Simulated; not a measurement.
# Vibrational spectrum of crystalline BaTe

BaTe in the cubic space group Fm3̄m, with a = 7.065 Å. The plot shows phonons computed with PBE from the forces in 2 × 2 × 2 supercells with displaced atoms, at the computed lattice constants. The density of states is smoothed a little.

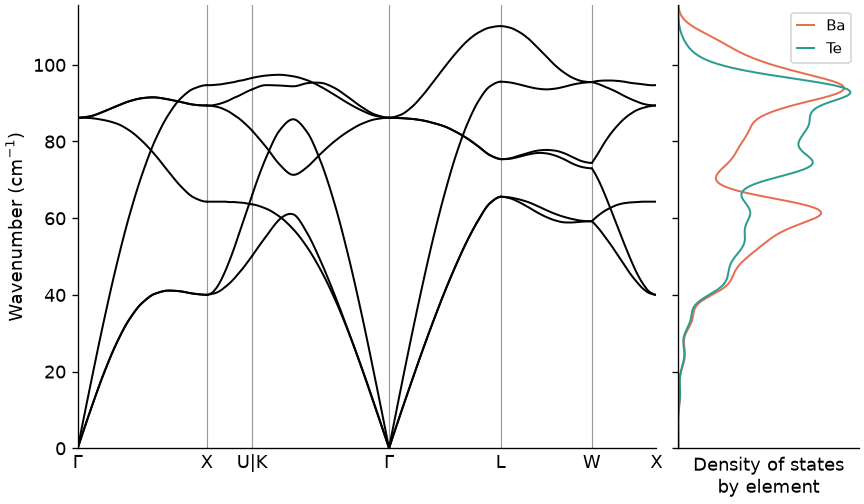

Half of the modes lie below 77.0 cm⁻¹, and the density of states is highest near 93.0 cm⁻¹. The slopes of the acoustic branches next to Γ give speeds of sound towards X of 2.1 km/s for the two transverse waves and 3.5 km/s for the longitudinal one. Along Γ–X, for example, the two lowest branches coincide: they are the transverse acoustic pair, which reaches 40.0 cm⁻¹ at X. The zero-point energy comes to 13.4 meV per atom. The long-range electric field of longitudinal optical modes is left out; with it some optical branches would rise near Γ.

Cost of the run (finite-displacement phonons and self-consistent phonons, PBE, BaTe, 2 atoms in the unit cell, k-mesh 4×4×4, cutoff 420 eV, supercell 2×2×2): 4.4 min of wall time on 8 threads of Arm Neoverse V2, shared host.
